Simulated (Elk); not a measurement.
**Cost against accuracy in the optics of MgI2**

Settings are changed, step by step, from a base run on MgI2. The cell comes from an older database entry, whose edges can differ from later determinations, mostly by under a per cent.

Main program and level: Elk 11.2.3 (patched build); DFT, LDA, all-electron APW+lo, Dirac cores, scalar-relativistic bands, independent-particle optical response without local fields.

The database entry behind the starting cell has ideal inner coordinates that were not refined, so it need not match the best structure at ambient conditions.

**1. Starting point**

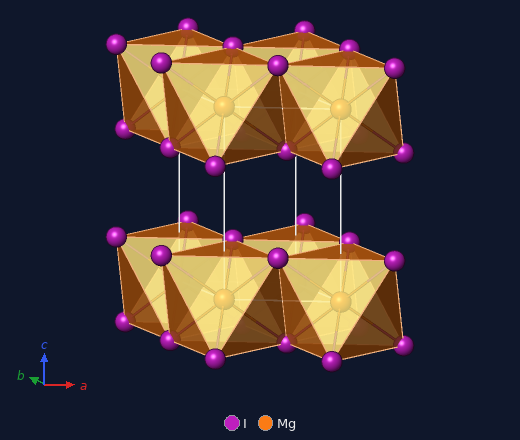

The cell as given, slightly off an axis (iodine pink, magnesium orange). Some periodic images of atoms are drawn too.

**2. Ground state**

First the ground state: is it a metal or has it a gap?

This step: DFT, LDA, all-electron APW+lo, Dirac cores, scalar-relativistic bands, ground state (Elk 11.2.3 (patched build)).

elk.in reads:

```
tasks
  0
  120

xctype
  3

nempty
  9

lorbcnd
  .true.

rgkmax
  7.0

swidth
  0.0018375

maxscl
  100

epsengy
  1e-05

sppath
  './'

avec
  7.823466155986 0.000000000000 0.000000000000
  -3.911733077993 6.775320436732 0.000000000000
  0.000000000000 0.000000000000 13.001315737425

atoms
  2
  'I.in'
  2
  0.666666666667 0.333333333333 0.750000000000   0.000 0.000 0.000
  0.333333333333 0.666666666667 0.250000000000   0.000 0.000 0.000
  'Mg.in'
  1
  0.000000000000 0.000000000000 0.000000000000   0.000 0.000 0.000

ngridk
  9 9 4
```

The run is started by

```sh
$ OMP_NUM_THREADS=4 elk
```

Numbers of over 12 decimals in the logs are rounded to 6 here.

Log:

```text
┌─────────────────────────┐
│ Elk code version 11.2.3 │
└─────────────────────────┘

All units are atomic (Hartree, Bohr, etc.)

┌─────────────────────────────────────────────────┐
│ Ground-state run starting from atomic densities │
└─────────────────────────────────────────────────┘

Lattice vectors :
   7.823466156       0.000000000       0.000000000
  -3.911733078       6.775320437       0.000000000
   0.000000000       0.000000000       13.00131574

Reciprocal lattice vectors :
  0.8031204049      0.4636817820      -0.000000000
[...]
muffin-tins (core leakage)
  species : 1 (I)
[...]
atom 2                    :    50.96754197     (  0.1984135932E-03)
  species : 2 (Mg)
   atom 1                    :    10.39486454     ( -0.1573064652E-05)
 total in muffin-tins        :    112.3299485
 total calculated charge     :    117.9995251
 total charge                :    118.0000000
 error                       :   0.4748516491E-03

┌──────────────────────────────┐
│ Self-consistent loop stopped │
└──────────────────────────────┘

Warning : core states of species 1 leak from the muffin-tin :   0.1984135932E-03

Wrote STATE.OUT
[key lines of the parts left out:]
total energy                :     -14426.224950555
```

It took 14 s on 4 threads of Arm Neoverse V2, shared host; peak memory 0.11 GiB.

Read-outs, printed or worked out from the files:

- total energy: -14426 Ha
- Fermi energy: 3.053 eV
- DOS at the Fermi level: 2.00e-9 states/eV/cell
- gap on the k-mesh: 3.320 eV
- direct gap on the mesh: 3.367 eV

There is a gap, 3.32 eV on this mesh (points off the mesh can give less), so no carriers' term is needed.

**3. Independent particles**

The spectrum is a sum over vertical transitions between filled and empty bands at the fixed density, so many empty bands are needed.

This step: DFT, LDA, all-electron APW+lo, Dirac cores, scalar-relativistic bands, independent-particle optical response without local fields (Elk 11.2.3 (patched build)).

elk.in, as its differences from that of step 2:

```diff
@@ -1,4 +1,7 @@
 tasks
-  0
-  120
+  121
+
+optcomp
+  1 1
+  3 3
 
@@ -17,9 +20,7 @@
 swidth
-  0.0018375
+  0.0055124
 
-maxscl
-  100
-
-epsengy
-  1e-05
+wplot
+  400 100 0
+  0.0 0.58799
```

The run is started by

```sh
$ OMP_NUM_THREADS=4 elk
```

Log:

```text
┌─────────────────────────────────┐
│ Elk code version 11.2.3 started │
└─────────────────────────────────┘

┌────────────────────┐
│ Current task : 121 │
└────────────────────┘

Info(dielectric):
 dielectric tensor written to EPSILON_ij.OUT
 optical conductivity written to SIGMA_ij.OUT
 for components
  i = 1, j = 1
  i = 3, j = 3

┌──────────────────┐
│ Elk code stopped │
└──────────────────┘
```

Elapsed: 1.3 s, on 4 threads; peak memory 0.03 GiB.

This step gave:

```
electronic dielectric constant ε∞, mean over x, y and z (by symmetry where fewer were run) : 5.123
```

Sum at mesh points, not converged in k; values under the direct gap are tails of Lorentzian lines. Im ε against photon energy; read off at these points:

```tsv
photon energy (eV)	E ∥ x	E ∥ z
0.0	0	0
1.0	0.0370	0.0345
2.0	0.0947	0.0878
3.0	0.280	0.252
4.0	2.15	2.43
5.0	8.06	4.63
5.4	8.62	5.62
6.0	8.03	11.9
7.0	9.08	8.15
8.0	5.43	5.63
9.0	2.89	2.53
10.0	2.21	2.02
11.0	1.46	1.47
12.0	0.988	1.07
13.0	0.839	0.864
14.0	0.537	0.673
15.0	0.600	0.576
```

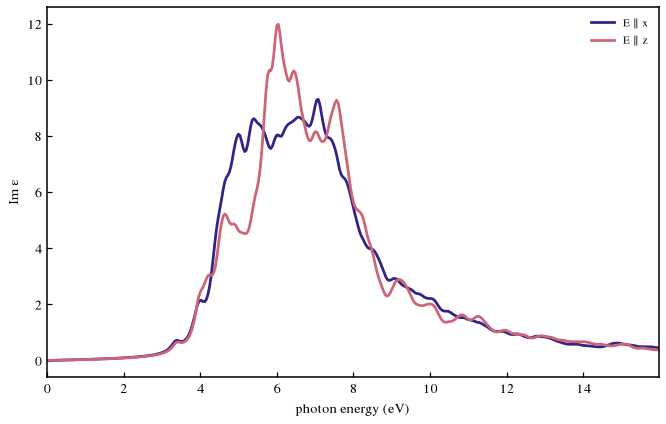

Im ε, plotted against photon energy.

The Im ε (E ∥ x) has its highest peak at 7.08 eV. 

**4. RPA with local fields**

The induced potential is part of this response.

This step: DFT, LDA, all-electron APW+lo, Dirac cores, scalar-relativistic bands, RPA, optical limit (Elk 11.2.3 (patched build)).

elk.in, as its differences from that of step 3:

```diff
@@ -1,3 +1,9 @@
 tasks
-  121
+  320
+
+fxctype
+  1
+
+gmaxrf
+  2.0
```

The run is started by

```sh
$ OMP_NUM_THREADS=4 elk
```

Log:

```text
┌─────────────────────────────────┐
│ Elk code version 11.2.3 started │
└─────────────────────────────────┘

┌────────────────────┐
│ Current task : 320 │
└────────────────────┘

Info(tddftlr):
 Dielectric tensor written to EPSILON_TDDFT_ij.OUT
 Inverse written to EPSINV_TDDFT_ij.OUT
 Macroscopic part written to EPSM_TDDFT_ij.OUT
 for components
  i = 1, j = 1
  i = 3, j = 3

 Faraday angle parameters Δδ and Δβ written to FARADAY.OUT
 MOKE Kerr angle written to KERR_TDDFT.OUT
 Magnetic linear dichroism (MLD) spectrum written to MLD.OUT

 Note that the q-vector is zero and therefore the head of the
 tensor is a 3 × 3 matrix and the wings are 3 × ngrf matrices

┌──────────────────┐
│ Elk code stopped │
└──────────────────┘
```

The job ended after 5.8 min (4 threads; peak memory 0.11 GiB).

Numbers from this step:

| Item | Value |
| --- | --- |
| electronic dielectric constant ε∞, mean over x, y and z (by symmetry where fewer were run) | 4.193 |

The runs together, line E ∥ x. Table of Im ε, E ∥ x by photon energy; read off at these points:

```tsv
photon energy (eV)	base run	RPA with local fields
0.0	0	-
2.0	0.0947	0.0716
4.0	2.15	1.74
5.4	8.62	6.47
5.5	8.46	6.53
6.0	8.03	6.12
7.1	9.22	6.18
8.0	5.43	5.04
10.0	2.21	2.12
12.0	0.988	1.25
14.0	0.537	0.620
```

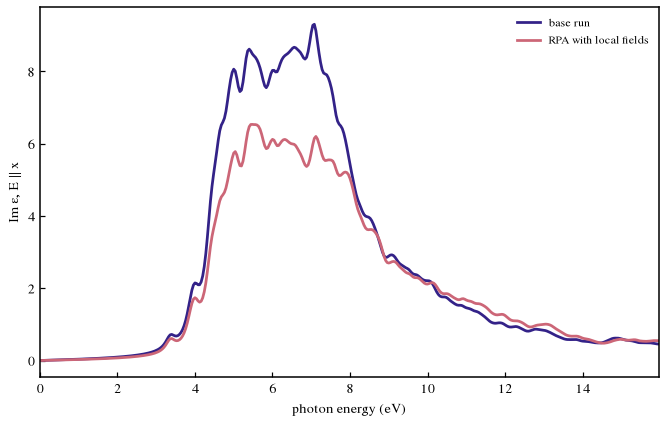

Im ε, E ∥ x, plotted against photon energy.

ε∞ goes from 5.12 to 4.19, at 23 times the base run's time with the bands' step included (this step alone took 5.8 min, against 1.3 s).

**5. Bootstrap kernel**

The bootstrap kernel takes its long-range strength from the dielectric function itself, with no typed parameter.

This step: DFT, LDA, all-electron APW+lo, Dirac cores, scalar-relativistic bands, linear-response TDDFT with the bootstrap kernel, optical limit (Elk 11.2.3 (patched build)).

elk.in, as its differences from that of step 4:

```diff
@@ -4,3 +4,3 @@
 fxctype
-  1
+  210
```

The run is started by

```sh
$ OMP_NUM_THREADS=4 elk
```

Log:

```text
┌─────────────────────────────────┐
│ Elk code version 11.2.3 started │
└─────────────────────────────────┘

┌────────────────────┐
│ Current task : 320 │
└────────────────────┘
Info(tddftlr): done 10 bootstrap iterations
 head of matrix v⁻¹⸍² f_xc v⁻¹⸍² :   0.1604669658
  multiplied by -4π gives α :   -2.016487363

Info(tddftlr):
 Dielectric tensor written to EPSILON_TDDFT_ij.OUT
 Inverse written to EPSINV_TDDFT_ij.OUT
 Macroscopic part written to EPSM_TDDFT_ij.OUT
 for components
  i = 1, j = 1
  i = 3, j = 3

 Faraday angle parameters Δδ and Δβ written to FARADAY.OUT
 MOKE Kerr angle written to KERR_TDDFT.OUT
 Magnetic linear dichroism (MLD) spectrum written to MLD.OUT

 Note that the q-vector is zero and therefore the head of the
 tensor is a 3 × 3 matrix and the wings are 3 × ngrf matrices

┌──────────────────┐
│ Elk code stopped │
└──────────────────┘
```

The job ended after 5.8 min (4 threads; peak memory 0.12 GiB; 22 min of CPU time).

Read-outs, printed or worked out from the files:

| Quantity | Value |
| --- | --- |
| electronic dielectric constant ε∞, mean over x, y and z (by symmetry where fewer were run) | 4.680 |

The runs together, line E ∥ x. Table of Im ε, E ∥ x by photon energy; read off at these points:

```tsv
photon energy (eV)	RPA with local fields	bootstrap kernel
1.0	0.0279	0.0379
2.0	0.0716	0.100
3.0	0.219	0.336
4.0	1.74	3.08
5.0	5.74	8.42
5.5	6.53	7.95
6.0	6.12	6.67
7.0	5.75	5.77
7.1	6.18	5.91
8.0	5.04	4.23
9.0	2.70	2.33
10.0	2.12	1.89
11.0	1.67	1.51
12.0	1.25	1.13
13.0	1.00	0.932
14.0	0.620	0.582
15.0	0.587	0.574
```

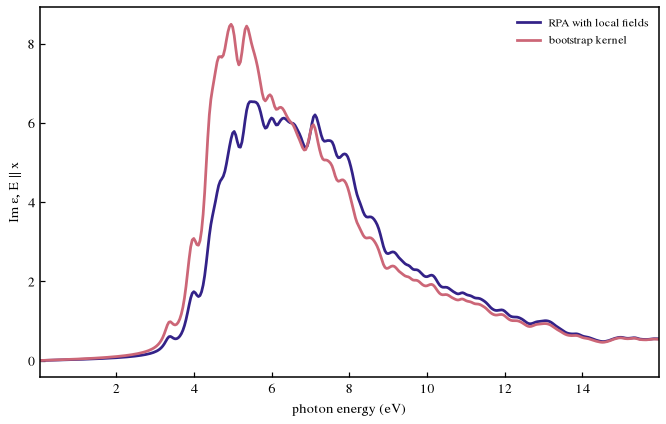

Im ε, E ∥ x against photon energy.

Against “RPA with local fields”: ε∞ goes from 4.19 to 4.68, at about the same cost with the bands' step included (this step alone took 5.8 min, against 5.8 min).

**6. Ground state with PBE**

The potential changes, so the ground state is converged anew from the last density.

This step: DFT, PBE, all-electron APW+lo, Dirac cores, scalar-relativistic bands, ground state (Elk 11.2.3 (patched build)).

elk.in, as its differences from that of step 5:

```diff
@@ -1,16 +1,7 @@
 tasks
-  320
-
-fxctype
-  210
-
-gmaxrf
-  2.0
-
-optcomp
-  1 1
-  3 3
+  1
+  120
 
 xctype
-  3
+  20
 
@@ -26,7 +17,9 @@
 swidth
-  0.0055124
+  0.0018375
 
-wplot
-  400 100 0
-  0.0 0.58799
+maxscl
+  100
+
+epsengy
+  1e-05
```

The run is started by

```sh
$ OMP_NUM_THREADS=4 elk
```

Log:

```text
 -373.44016370397
 correlation                 :     -6.178568
 electron entropic           :    -0.41549681491757E-11
 total energy                :     -14434.989446346

Density of states at Fermi energy :   0.5439868433E-07
 (states/Hartree/unit cell)

Estimated indirect band gap :   0.1220710828
 from k-point 1 to k-point 18
Estimated direct band gap   :   0.1238018218
 at k-point 1

Charges :
 core                        :    74.00000000
 valence                     :    44.00000000
 interstitial                :    5.670003452
[...]
muffin-tins (core leakage)
  species : 1 (I)
[...]
atom 2                    :    50.97576854     (  0.2008860825E-03)
  species : 2 (Mg)
   atom 1                    :    10.38273072     ( -0.9828258518E-07)
 total in muffin-tins        :    112.3342678
 total calculated charge     :    117.9995152
 total charge                :    118.0000000
 error                       :   0.4847767706E-03

┌──────────────────────────────┐
│ Self-consistent loop stopped │
└──────────────────────────────┘

Warning : core states of species 1 leak from the muffin-tin :   0.2008860825E-03

Wrote STATE.OUT
[key lines of the parts left out:]
total energy                :     -14438.579659055
```

Run time: 18 s. Hardware: 4 threads; peak memory 0.12 GiB; 61 s of CPU time.

Numbers from this step:

| Property | Result |
| --- | --- |
| total energy | -14439 Ha |
| Fermi energy | 3.315 eV |
| gap on the k-mesh | 3.482 eV |
| direct gap on the mesh | 3.646 eV |

With PBE the gap on the mesh is 3.48 eV, against 3.32 eV in the first ground state.

**7. Functional PBE**

Another local or semilocal functional on the same cell shows how much of the result is the choice of functional.

This step: DFT, PBE, all-electron APW+lo, Dirac cores, scalar-relativistic bands, independent-particle optical response without local fields (Elk 11.2.3 (patched build)).

elk.in, as its differences from that of step 6:

```diff
@@ -1,4 +1,7 @@
 tasks
-  1
-  120
+  121
+
+optcomp
+  1 1
+  3 3
 
@@ -17,9 +20,7 @@
 swidth
-  0.0018375
+  0.0055124
 
-maxscl
-  100
-
-epsengy
-  1e-05
+wplot
+  400 100 0
+  0.0 0.58799
```

The run is started by

```sh
$ OMP_NUM_THREADS=4 elk
```

Log:

```text
┌─────────────────────────────────┐
│ Elk code version 11.2.3 started │
└─────────────────────────────────┘

Info(readinput): the functional depends on the density's gradient
 muffin-tin radial points multiplied by    2.00000
 (not where nrmtscf is given)

┌────────────────────┐
│ Current task : 121 │
└────────────────────┘

Info(dielectric):
 dielectric tensor written to EPSILON_ij.OUT
 optical conductivity written to SIGMA_ij.OUT
 for components
  i = 1, j = 1
  i = 3, j = 3

┌──────────────────┐
│ Elk code stopped │
└──────────────────┘
```

Elapsed: 1.4 s, on 4 threads; peak memory 0.05 GiB.

This step gave:

- electronic dielectric constant ε∞, mean over x, y and z (by symmetry where fewer were run): 4.923

The runs together, line E ∥ x. The Im ε, E ∥ x by photon energy; read off at these points:

```tsv
photon energy (eV)	base run	functional PBE
0.0	0	0
2.0	0.0947	0.0806
4.0	2.15	1.16
5.4	8.62	7.45
6.0	8.03	7.34
7.1	9.22	8.86
7.2	8.52	9.31
8.0	5.43	6.17
10.0	2.21	2.31
12.0	0.988	1.04
14.0	0.537	0.580
```

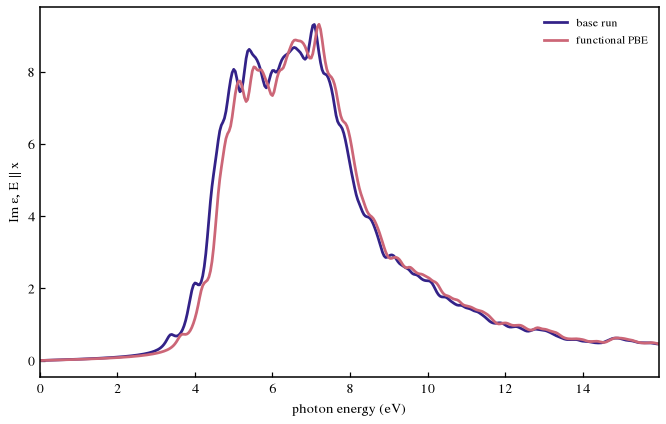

Im ε, E ∥ x, plotted against photon energy.

ε∞ goes from 5.12 to 4.92, at 1.3 times the base run's time with the bands' step included (this step alone took 1.4 s, against 1.3 s).

**8. Ground state with TB-mBJ**

This step: DFT, mBJ, all-electron APW+lo, Dirac cores, scalar-relativistic bands, ground state (Elk 11.2.3 (patched build)).

elk.in, as its differences from that of step 7:

```diff
@@ -1,10 +1,10 @@
 tasks
-  121
-
-optcomp
-  1 1
-  3 3
+  1
+  120
 
 xctype
-  20
+  100 208 12
+
+metagga
+  .true.
 
@@ -20,7 +20,9 @@
 swidth
-  0.0055124
+  0.0018375
 
-wplot
-  400 100 0
-  0.0 0.58799
+maxscl
+  100
+
+epsengy
+  1e-05
```

The run is started by

```sh
$ OMP_NUM_THREADS=4 elk
```

Log:

```text
 energy                :     -14049.774920933

Density of states at Fermi energy :   0.5440504951E-07
 (states/Hartree/unit cell)

Estimated indirect band gap :   0.1282863095
 from k-point 1 to k-point 18
Estimated direct band gap   :   0.1343586066
 at k-point 1

Charges :
 core                        :    74.00000000
 valence                     :    44.00000000
 interstitial                :    5.664111449
 muffin-tins (core leakage)
  species : 1 (I)
   atom 1                    :    50.97700015     (  0.2011946269E-03)
[...]
muffin-tins (core leakage)
  species : 1 (I)
[...]
atom 2                    :    51.07141012     (  0.1934552709E-03)
  species : 2 (Mg)
   atom 1                    :    10.30616632     ( -0.1155613116E-07)
 total in muffin-tins        :    112.4489866
 total calculated charge     :    117.9995002
 total charge                :    118.0000000
 error                       :   0.4998048897E-03

Tran-Blaha '09 constant c :    1.232172364

┌──────────────────────────────┐
│ Self-consistent loop stopped │
└──────────────────────────────┘

Warning : core states of species 1 leak from the muffin-tin :   0.1934552709E-03

Wrote STATE.OUT
[key lines of the parts left out:]
total energy                :     -14058.379659349
```

Wall time 71 s (4 threads); peak memory 0.28 GiB.

This step gave:

* Fermi energy: 3.281 eV
* gap on the k-mesh: 4.501 eV
* direct gap on the mesh: 4.935 eV

With TB-mBJ the gap on the mesh is 4.50 eV, against 3.32 eV in the first ground state.

**9. Functional TB-mBJ**

The TB-mBJ potential is a meta-GGA potential fitted to gaps; it has no energy functional, so it serves for bands and spectra only.

This step: DFT, mBJ, all-electron APW+lo, Dirac cores, scalar-relativistic bands, independent-particle optical response without local fields (Elk 11.2.3 (patched build)).

elk.in, as its differences from that of step 8:

```diff
@@ -1,4 +1,7 @@
 tasks
-  1
-  120
+  121
+
+optcomp
+  1 1
+  3 3
 
@@ -20,9 +23,7 @@
 swidth
-  0.0018375
+  0.0055124
 
-maxscl
-  100
-
-epsengy
-  1e-05
+wplot
+  400 100 0
+  0.0 0.58799
```

The run is started by

```sh
$ OMP_NUM_THREADS=4 elk
```

Log:

```text
┌─────────────────────────────────┐
│ Elk code version 11.2.3 started │
└─────────────────────────────────┘

Info(readinput): parameters set by metagga option
 lmaxi : 2
 gmaxvr :    16.00000000
 nrmtscf :    3.000000000
 msmgmt : 4
 epspot :    1000000.000
 epsengy :   0.1000000000E-05
 rminall :   0.1000000000E-04

┌────────────────────┐
│ Current task : 121 │
└────────────────────┘

Info(dielectric):
 dielectric tensor written to EPSILON_ij.OUT
 optical conductivity written to SIGMA_ij.OUT
 for components
  i = 1, j = 1
  i = 3, j = 3

┌──────────────────┐
│ Elk code stopped │
└──────────────────┘
```

Run time: 1.6 s. Hardware: 4 threads; peak memory 0.08 GiB.

Read-outs, printed or worked out from the files:

- electronic dielectric constant ε∞, mean over x, y and z (by symmetry where fewer were run): 4.106

TB-mBJ gaps from this build of Elk lie 0.1 to 0.25 eV off published all-electron values in test cases.

The runs together, line E ∥ x. Im ε, E ∥ x against photon energy; read off at these points:

```tsv
photon energy (eV)	base run	functional TB-mBJ
0.0	0	0
2.0	0.0947	0.0409
4.0	2.15	0.173
5.4	8.62	2.35
6.0	8.03	6.74
7.1	9.22	8.11
7.3	8.01	9.53
8.0	5.43	8.44
10.0	2.21	2.81
12.0	0.988	1.32
14.0	0.537	0.667
```

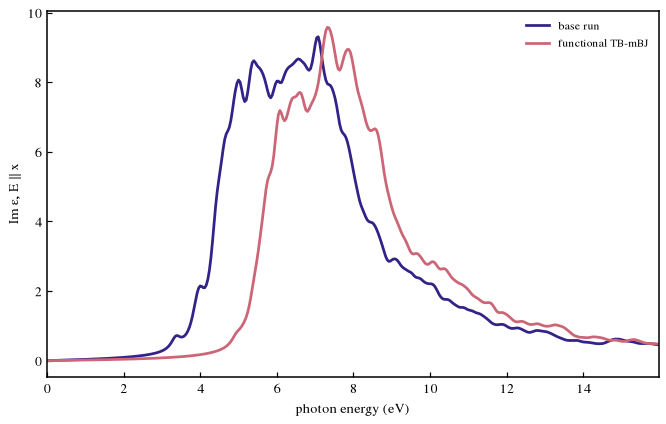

Im ε, E ∥ x against photon energy.

ε∞ goes from 5.12 to 4.11, at 4.8 times the base run's time with the bands' step included (this step alone took 1.6 s, against 1.3 s).

**10. RPA with local fields, TB-mBJ**

Local fields let the induced charge screen the field inside the cell, which as a rule lowers ε, most along directions where the density is uneven.

This step: DFT, mBJ, all-electron APW+lo, Dirac cores, scalar-relativistic bands, RPA, optical limit (Elk 11.2.3 (patched build)).

elk.in, as its differences from that of step 9:

```diff
@@ -1,3 +1,9 @@
 tasks
-  121
+  320
+
+fxctype
+  1
+
+gmaxrf
+  2.0
```

The run is started by

```sh
$ OMP_NUM_THREADS=4 elk
```

Log:

```text
┌─────────────────────────────────┐
│ Elk code version 11.2.3 started │
└─────────────────────────────────┘

Info(readinput): parameters set by metagga option
 lmaxi : 2
 gmaxvr :    16.00000000
 nrmtscf :    3.000000000
 msmgmt : 4
 epspot :    1000000.000
 epsengy :   0.1000000000E-05
 rminall :   0.1000000000E-04

┌────────────────────┐
│ Current task : 320 │
└────────────────────┘

Info(tddftlr):
 Dielectric tensor written to EPSILON_TDDFT_ij.OUT
 Inverse written to EPSINV_TDDFT_ij.OUT
 Macroscopic part written to EPSM_TDDFT_ij.OUT
 for components
  i = 1, j = 1
  i = 3, j = 3

 Faraday angle parameters Δδ and Δβ written to FARADAY.OUT
 MOKE Kerr angle written to KERR_TDDFT.OUT
 Magnetic linear dichroism (MLD) spectrum written to MLD.OUT

 Note that the q-vector is zero and therefore the head of the
 tensor is a 3 × 3 matrix and the wings are 3 × ngrf matrices

┌──────────────────┐
│ Elk code stopped │
└──────────────────┘
```

The job ended after 8.7 min (4 threads; peak memory 0.21 GiB).

This step gave:

| Quantity | Value |
| --- | --- |
| electronic dielectric constant ε∞, mean over x, y and z (by symmetry where fewer were run) | 3.310 |

TB-mBJ gaps from this build of Elk lie 0.1 to 0.25 eV off published all-electron values in test cases.

The runs together, line E ∥ x. Table of Im ε, E ∥ x by photon energy; read off at these points:

```tsv
photon energy (eV)	functional TB-mBJ	RPA with local fields, TB-mBJ
0.0	0	-
2.0	0.0409	0.0283
4.0	0.173	0.118
6.0	6.74	4.23
7.3	9.53	5.88
7.4	9.46	5.89
8.0	8.44	5.27
10.0	2.81	2.47
12.0	1.32	1.7
14.0	0.667	0.907
```

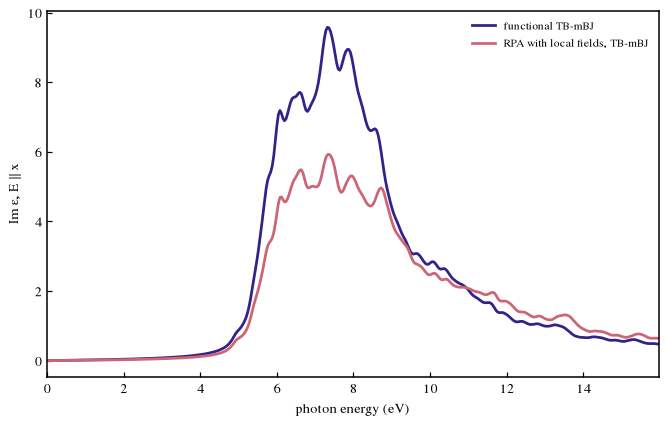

Im ε, E ∥ x, plotted against photon energy.

Against “functional TB-mBJ”: ε∞ goes from 4.11 to 3.31, at 8.1 times that run's time with the bands' step included (this step alone took 8.7 min, against 1.6 s).

(Continued in part 2 of 2.)

[Machine, clock and banner lines and Python warnings are left out of the logs.]

[Logs are printed without paths, hosts, clocks, repeated set-up lines and the standing remarks that a program may print on its own settings, such as how far it seeks lower states.]

[Hosts, paths, dates, database ids (printed as entryN), source tags and the programs' standing remarks are cut or masked in the printed files.]
